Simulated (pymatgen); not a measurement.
# Reading strain from powder lines: CrN

CrN (space group F4̄3m, No. 216), with a = 4.400 Å (computed by DFT). Kinematic patterns for Mo Kα radiation (0.7107 Å), computed for this cell and for copies with all axes scaled by +0.5 % and +1.0 %.

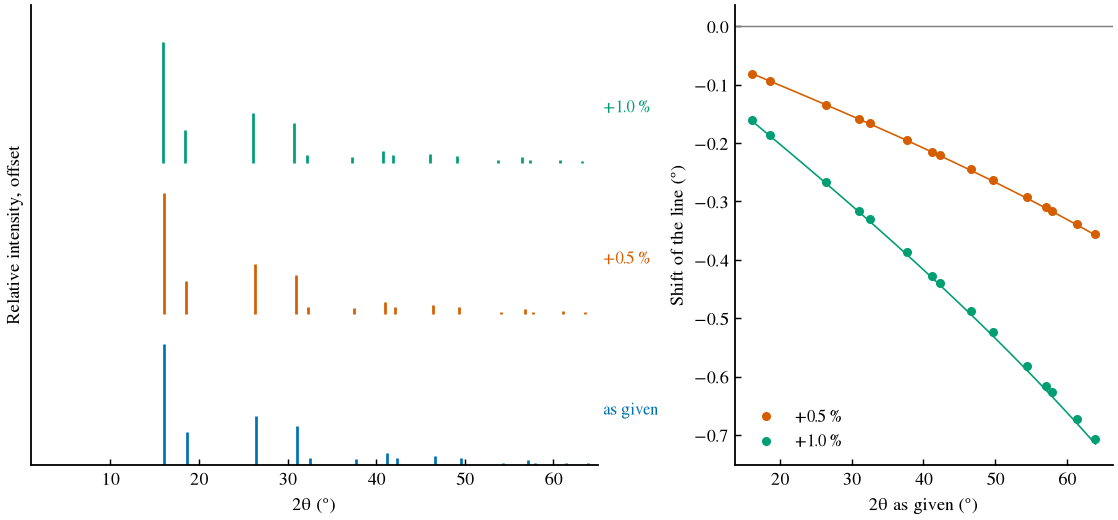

When every axis grows by 1.0 %, (111) at 16.08° moves by −0.16° and (533) at 63.96° by −0.71°. Differentiating Bragg's law gives Δ(2θ) = −2 tan θ · Δd/d (the curves on the right), so the same strain shifts lines at high angles most. That's why lattice constants are best taken from them. The structure is taken as given: this run doesn't tell whether it is the form that the compound takes at room conditions.

What the underlying runs cost (pymatgen, X-ray powder pattern, CrN): 3 runs, 1.6 s each, on 1 thread of Arm Neoverse V1, shared host.
